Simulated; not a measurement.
# Run report: BC18, single-point calculation

System: BC18 (slab, 19 atoms in the cell).
Method: DFT PBE+D3(BJ), scalar-relativistic, plane waves, PAW, no spin polarisation.

The structure derives from an entry of the Crystallography Open Database. It belongs to a series of runs on one base structure; here: B at a hollow C-C-C site, density for the difference. Figures and captions count atoms from 1; the log counts them from 0 in places.

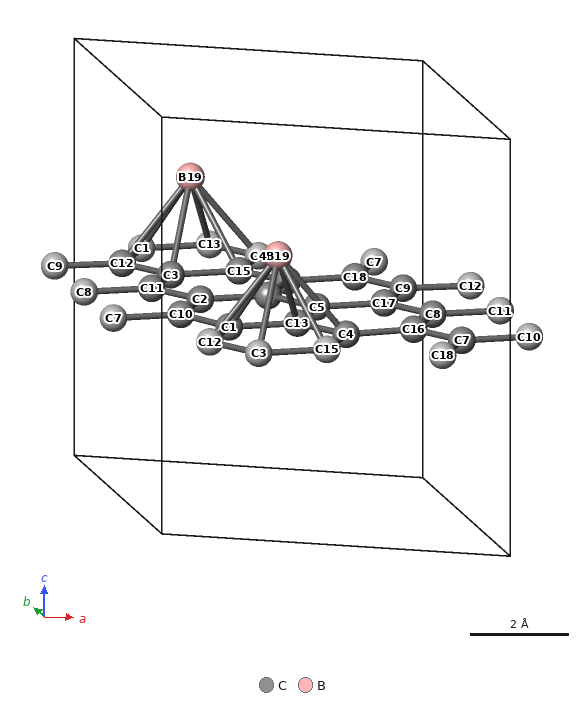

Figure 1. The input geometry (ball-and-stick view of the cell of the calculation, with the vacuum cut short, seen slightly off an axis; neighbours outside the cell are drawn fainter; atoms are numbered from 1 in the order of the input).

## The input
```yaml
crystal:
  lattice:
    - [7.3970934556, 0.0, 0.0]
    - [-3.6985467278, 6.4061256372, 0.0]
    - [0.0, 0.0, 17.74]
  atoms:
    - { symbol: C, position: [0.221512465, 0.1118207608, 0.4751912439] }
    - { symbol: C, position: [0.2222140716, 0.4444402293, 0.4768966884] }
    - { symbol: C, position: [0.221512316, 0.7763579652, 0.4751909752] }
    - { symbol: C, position: [0.5569749624, 0.1118207608, 0.4751912439] }
    - { symbol: C, position: [0.5560839373, 0.445501208, 0.4767126829] }
    - { symbol: C, position: [0.5560839254, 0.7772491684, 0.4767128976] }
    - { symbol: C, position: [0.8888928661, 0.1111190655, 0.4768968484] }
    - { symbol: C, position: [0.8888928244, 0.4444402293, 0.4768966884] }
    - { symbol: C, position: [0.8878319097, 0.7772491684, 0.4767128976] }
    - { symbol: C, position: [0.1105827413, 0.2227508316, 0.4767128976] }
    - { symbol: C, position: [0.1105827293, 0.554498792, 0.4767126829] }
    - { symbol: C, position: [0.1096917042, 0.8881792392, 0.4751912439] }
    - { symbol: C, position: [0.4451543507, 0.2236420348, 0.4751909752] }
    - { symbol: C, position: [0.444452595, 0.5555597707, 0.4768966884] }
    - { symbol: C, position: [0.4451542016, 0.8881792392, 0.4751912439] }
    - { symbol: C, position: [0.7788347569, 0.2227508316, 0.4767128976] }
    - { symbol: C, position: [0.7777738423, 0.5555597707, 0.4768966884] }
    - { symbol: C, position: [0.7777738006, 0.8888809345, 0.4768968484] }
    - { symbol: B, position: [0.3333333333, 0.0, 0.5726297154] }
basis:
  ecutwfc: 600.0
  fft_grid_basis: typed
kpoints:
  mp_grid: { grid: [6, 6, 1] }
hamiltonian:
  xc: pbe
  dispersion: d3bj
  pseudopotentials: { kind: paw }
scf:
  occupations: { method: gaussian, width: 0.05 }
output:
  forces: true
  eigenvalues: true
  write_density: true
  volumetric_format: npy
  bader: true
efield:
  axis: 3
  dipole_correction: true
  ramp_width: 0.04
checkpoint:
  read: start.run
  write: ck
  compress: false
  write_wavefunctions: false
  write_every: 100000
```

Hardware: 2 threads of Intel Xeon (Sapphire Rapids), 64 GiB of memory available, shared host.

Launched with:
```bash
dft run input.yaml --threads 2 --pin off --max-ram 4423MiB --backend cpu --events-out ev --progress --plain --runs-dir out
```

## The program's output
```
Warning: 8 symmetry operations that the atoms keep within the bar at which the run's group was sought (crystal.symmetry.tolerance 1.0e-5, or twice it) were not taken beside the 4 unitary ones that the detection took (of a slab, those that keep its plane). If the more symmetric cell is meant, write the vectors of crystal.lattice to more decimals, or, with the positions in fractional coordinates, give it by lengths and angles (which lays the cell in the standard orientation, to which the deck's other Cartesian keys then refer), with the lengths that are meant to be equal typed equal, the angles likewise, and each angle that the symmetry fixes typed at its exact value (of a frozen-density pass: in the run whose state it reads). The detection then takes those 8 too, where the atoms keep them as a group. The lattice (crystal.lattice as typed, or as saved on a frozen-density pass laid at its state's geometry) misses each of them by more than the tolerance, the farthest off changing a squared length by the fraction 1.5e-5. The run does not impose them: its cell is that one, or, where this deck is also told that its lattice was moved onto its group, that cell laid onto the operations that were taken. If the cell is strained on purpose, what lies past the tolerance is rightly left out.
Warning: checkpoint.read: spin treatment differs: saved collinear, current unpolarized; the saved charge density seeds this run and the saved magnetisation is not carried: this deck is unpolarised; the saved density holds an absolute magnetisation of 1.3e-5 μB; saved orbitals and DFT+U occupations are not carried; the saved PAW projector densities are carried summed over spin
Engine: dft, x86_64-unknown-linux-gnu
Pseudopotentials: kind: paw
Pseudopotential: C, paw, valence charge 4, recommended cutoff 420 eV (normal), C.paw
Pseudopotential: B, paw, valence charge 3, recommended cutoff 420 eV (normal), B.paw
Functional definition: PBE
  parameter kappa = 0.804
  parameter beta = 0.06672455060314922
  exchange = pbe_x(kappa = kappa, mu = beta*pi^2/3)
  correlation = pbe_c(beta = beta)
Crystal: 19 atoms, lattice volume = 840.640 Å³
Basis set: ecut = 600 eV, 28061 PW (Γ), exchange–correlation on 120×120×288 points (8 copies of the dense FFT grid, shifted against one another)
Bands: 57, of which v1, the nominal top of the filled ones, is band 38 counted from 1 (37 counted from 0)
Symmetry: 4 space group operations
k-points: 13 of 36
Non-local potential: C, projectors of the file, l = 0: 2, l = 1: 2, l = 2: 1
Non-local potential: B, projectors of the file, l = 0: 2, l = 1: 2, l = 2: 1
PAW form: soft (Blöchl's): semilocal exchange-correlation on the pseudo side does not see the compensation charge
PAW one-centre angular grid: C, 110 points (default); XC on 64 Gauss nodes
PAW one-centre angular grid: B, 110 points (default); XC on 64 Gauss nodes
Initial density: read from a saved state, or passed on in memory by an earlier SCF of this step, an earlier step, the calling program or the single point that the run made first
Initial wavefunctions: pseudopotential atomic-orbital guess
Functional: x = pbe(κ = 0.804, μ = 0.2195149727645171), c = pbe(β = 0.06672455060314922)
iter 1 solved again at ethr=1.18e-7 eV; its pass at ethr=3.10e-3 eV (dr2=8.85e-5 eV) is discarded
SCF iter   1: F=—  HF=-4669.111691 eV  |F-HF|=—  |Δ(HF+E_count)|=         —  Δρ=6.27e-7  dr2=8.45e-10  ethr=1.18e-7  p=-0.117 e·Å  D=-2.53e-2 V/Å  ΔV_dip=0.45 eV  dr2_dipole=3.53e-13  V_vac-E_F(+/−)=3.93/3.48 eV  ⟨swp⟩=8.6  Hψ=8810  notcnv=0  defer=16
efield: sawtooth ramp at fractional position 0.9800 (handed on by an earlier solve), width 0.0400; the density the first Hamiltonian is built on has a dipole p = -0.117 e·Å; the dipole correction subtracts the counter field D = -2.53e-2 V/Å, which shifts the + side's vacuum level by +0.45 eV against the − side's; the planar-averaged density in the ramp window peaks in size at 4.0e-8 e/Å³
eigensolver tolerance schedule: the retry pair's looser diagonalisation over-reported the residual by 104812.97 of it (diagonalisation noise at an unbounded share of the residual, at the tolerance the schedule requests for it); recorded, not acted on — ethr = c·dr2/N_el stays at c = 1.0e-1
preconditioner: auto → LDOS  [insulator: Δε(μ)=0.256 eV  Ē_g=13.557 eV  σ=0.050 eV  W_gap=0.67  n_scr=82 (ndim 8)  ℏωp=11.1 eV  f_vac=0.749  D(μ)=3.43/eV (n_scr^D=4)  ε∞_Penn≈1.7  β→1.0]
SCF iter   2: F=-4669.111790 eV  HF=-4669.111790 eV  |F-HF|=1.79e-9  |Δ(HF+E_count)|=   9.90e-5  Δρ=6.43e-7  dr2=1.04e-9  ethr=1.13e-12  p=-0.117 e·Å  D=-2.53e-2 V/Å  ΔV_dip=0.45 eV  dr2_dipole=4.82e-13  V_vac-E_F(+/−)=3.93/3.48 eV  ⟨swp⟩=27.9  Hψ=5200  notcnv=0
SCF 1 converged in 2 iterations: F = -4669.111790 eV  dr2 = 1.04e-9
  greatest PAW one-centre occupation: 0.673 electrons in one spin orbital (limit 2), on the C atom at site 16 (counted from 0), in its partial waves of l = 0
SCF converged after 2 iterations
Free energy (F): -4669.111790 eV
Harris-Foulkes:  -4669.111790 eV  (|F-HF|=1.79e-9)
Internal energy: -4669.107505 eV  (E = F + TS)
E sigma→0 (E₀):  -4669.109648 eV
Entropy (-TS):   -0.004285 eV (-0.226 meV/atom)
Fermi energy:    -1.383487 eV
Dipole field:    D = -0.025277 V/Å  (p = -0.117427 e·Å, saw-weighted, corrected)
Work function:   Φ+ = 3.9289 eV   Φ− = 3.4805 eV
Levels:          The Fermi level and band energies are counted from a zero that moves with the ramp; work functions are not
--- Per-component energies (eV) ---
  E_band       = -838.698999
  E_kinetic    = 1671.985162
  E_local      = -27100.356757  (includes V_loc(G=0)·N_el)
  E_nonlocal   = 509.345697
  E_hartree    = 12654.354761
  E_xc         = -892.115288
  E_vxc        = -1102.473470  (∫ρ·V_xc dr)
  E_paw        = -1866.779629  (= ΣΔE_a)
  E_vpaw       = -125.243935  (= ΣTr[D̂ρ^β])
  E_aug_tail   = 0.000025  (compensation charges beyond the density's cutoff)
  E_efield     = 0.001484  (sawtooth field / dipole correction)
  E_vefield    = -0.665559  (∫n·V_field dr)
  E_ewald      = 10356.237527
  E_disp       = -1.780487  (pairwise vdW)
  E_smearing   = -0.004285  (= −TS)
  E_closure    = 0.000000  (closes the sum)
  Σ components = -4669.111790   (vs F -4669.111790, Δ=0.00e0)
--- Forces (eV/Å), atoms counted from 1 ---
  atom   1  C     -0.00079020     0.00045364    -0.00080780
  atom   2  C      0.00083556     0.00049159    -0.00051914
  atom   3  C      0.00000000    -0.00089003    -0.00079527
  atom   4  C      0.00079020     0.00045364    -0.00080780
  atom   5  C      0.00000000    -0.00074234     0.00066468
  atom   6  C     -0.00065768     0.00038713     0.00066311
  atom   7  C      0.00000000    -0.00095693    -0.00051699
  atom   8  C     -0.00083556     0.00049159    -0.00051914
  atom   9  C      0.00065768     0.00038713     0.00066311
  atom  10  C      0.00065768    -0.00038713     0.00066311
  atom  11  C     -0.00000000     0.00074234     0.00066468
  atom  12  C     -0.00079020    -0.00045364    -0.00080780
  atom  13  C     -0.00000000     0.00089003    -0.00079527
  atom  14  C     -0.00083556    -0.00049159    -0.00051914
  atom  15  C      0.00079020    -0.00045364    -0.00080780
  atom  16  C     -0.00065768    -0.00038713     0.00066311
  atom  17  C      0.00083556    -0.00049159    -0.00051914
  atom  18  C     -0.00000000     0.00095693    -0.00051699
  atom  19  B      0.00000000     0.00000000     0.00398725
  max |Σ_I F_I| component: 3.68e-5 eV/Å
--- Band table (eV; the first three rows and the last of 13) ---
  k-point 0: bands = ["-21.8794", "-19.5791", "-19.3155", "-19.3155", "-19.0779", "-19.0779", "-19.0559", "-14.9169", "-14.9167", "-14.8346", "-14.8345", "-13.0541", "-12.7992", "-11.9185", "-11.9098", "-11.9097", "-11.9075", "-11.9074", "-11.8919", "-10.4794", "-8.1369", "-8.1368", "-8.1185", "-8.1041", "-8.0069", "-8.0068", "-7.9071", "-7.3400", "-7.3399", "-6.7346", "-6.7346", "-6.7273", "-5.2778", "-5.2777", "-4.4821", "-2.7230", "-2.7230", "-2.2813", "-2.2812", "0.3759", "0.3759", "0.4477", "1.4080", "2.3137", "2.4332", "2.4332", "2.4995", "2.5623", "2.8046", "2.8046", "3.2539", "3.7758", "4.2619", "4.6097", "4.6097", "4.7399", "5.0458"]
  k-point 1: bands = ["-21.8100", "-20.0946", "-19.5771", "-19.5665", "-18.8203", "-18.6911", "-18.2702", "-15.6808", "-15.6428", "-14.4071", "-14.4000", "-13.3464", "-12.6945", "-12.6022", "-12.4575", "-12.3555", "-11.1674", "-11.1549", "-10.5027", "-10.3565", "-8.5722", "-8.4746", "-8.4088", "-8.3559", "-8.0442", "-8.0342", "-7.6175", "-7.4705", "-7.4667", "-6.8617", "-6.4253", "-5.9452", "-5.5764", "-5.4351", "-4.5317", "-3.3848", "-3.3795", "-1.6749", "-1.6229", "0.2637", "0.3508", "0.3538", "1.2973", "1.5187", "1.8874", "2.1635", "2.5423", "2.6939", "3.3285", "3.4112", "3.8251", "3.8740", "4.0876", "4.3123", "4.4715", "4.5376", "4.7938"]
  k-point 2: bands = ["-21.6084", "-20.6870", "-19.8144", "-19.7723", "-18.1845", "-18.0806", "-17.2944", "-16.5787", "-16.5146", "-14.6644", "-14.0890", "-14.0827", "-13.1980", "-13.1952", "-11.5566", "-11.3931", "-10.4579", "-10.4230", "-10.2782", "-9.3308", "-9.2628", "-8.9848", "-8.8371", "-8.6266", "-8.3910", "-8.3744", "-7.7737", "-7.7202", "-7.0119", "-6.4025", "-6.2532", "-5.8524", "-5.8288", "-5.1413", "-4.7879", "-4.2141", "-4.0113", "-0.9930", "-0.8973", "-0.3776", "0.1564", "0.2659", "0.7443", "1.3017", "1.6867", "1.9958", "2.7422", "2.9863", "3.0686", "3.6566", "3.8591", "3.9432", "4.0467", "4.2176", "4.2784", "4.4020", "4.6593"]
  k-point 12: bands = ["-21.4287", "-20.8771", "-20.4133", "-19.1662", "-18.3356", "-17.5230", "-17.1483", "-16.7504", "-16.4028", "-15.1933", "-14.8750", "-14.4755", "-12.9662", "-12.4042", "-11.2358", "-11.0649", "-10.5392", "-10.2774", "-9.9276", "-9.5310", "-9.4239", "-9.1062", "-8.9488", "-8.9078", "-8.3891", "-8.3056", "-7.7539", "-7.0983", "-7.0507", "-6.9198", "-6.2944", "-6.2392", "-5.4813", "-5.1253", "-4.7313", "-4.4188", "-4.2035", "-1.0686", "-0.7424", "-0.4584", "-0.1426", "0.1338", "0.9107", "1.4173", "1.7414", "2.2307", "2.7358", "2.8455", "3.0393", "3.2777", "3.3825", "3.5616", "3.8932", "4.1258", "4.4937", "4.6144", "4.8919"]
--- Bader charges: 19 sites ---
  site symbol  charge [e]  shift [e]
     0      C     -0.0613     0.0026
     1      C      0.0035     0.0000
     2      C     -0.0612     0.0026
     3      C     -0.0612     0.0026
     4      C      0.0100     0.0026
     5      C      0.0101     0.0026
     6      C      0.0035     0.0000
     7      C      0.0035     0.0000
     8      C      0.0100     0.0026
     9      C      0.0101     0.0026
    10      C      0.0100     0.0026
    11      C     -0.0612     0.0026
    12      C     -0.0612     0.0026
    13      C      0.0035     0.0000
    14      C     -0.0613     0.0026
    15      C      0.0100     0.0026
    16      C      0.0035     0.0000
    17      C      0.0035     0.0000
    18      B      0.2861     0.0001
  estimated error of the sums over rays = 3.0e-4 e
```

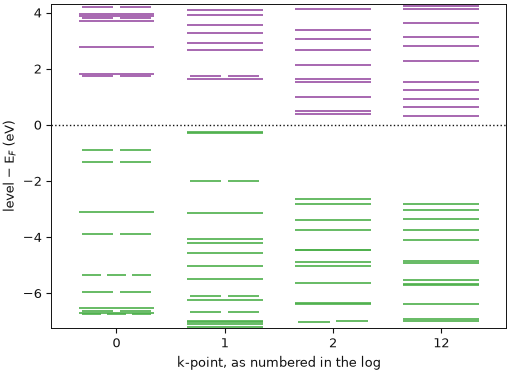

Figure 2. Kohn–Sham levels near the Fermi level (dotted) at the few k-points that the log prints; levels within 0.02 eV of each other stand side by side. The system is metallic on the full mesh.

## Summary

| quantity | value |
| --- | --- |
| outcome | converged |
| electrons treated | 75 |
| free energy | −4669.1118 eV |
| work function, top face | 3.93 eV |
| work function, bottom face | 3.48 eV |
| Fermi energy | −1.383 eV |
| gap on the k-point mesh | none (metallic) |
| work function (upper face) | 3.93 eV |
| largest force (length of the vector) | 0.004 eV/Å |
| wall time | 2.5 min (CPU time 5 min) |
| peak memory | 1.8 GiB |

## Notes

Warnings of the run: near-symmetries of the structure were not used.
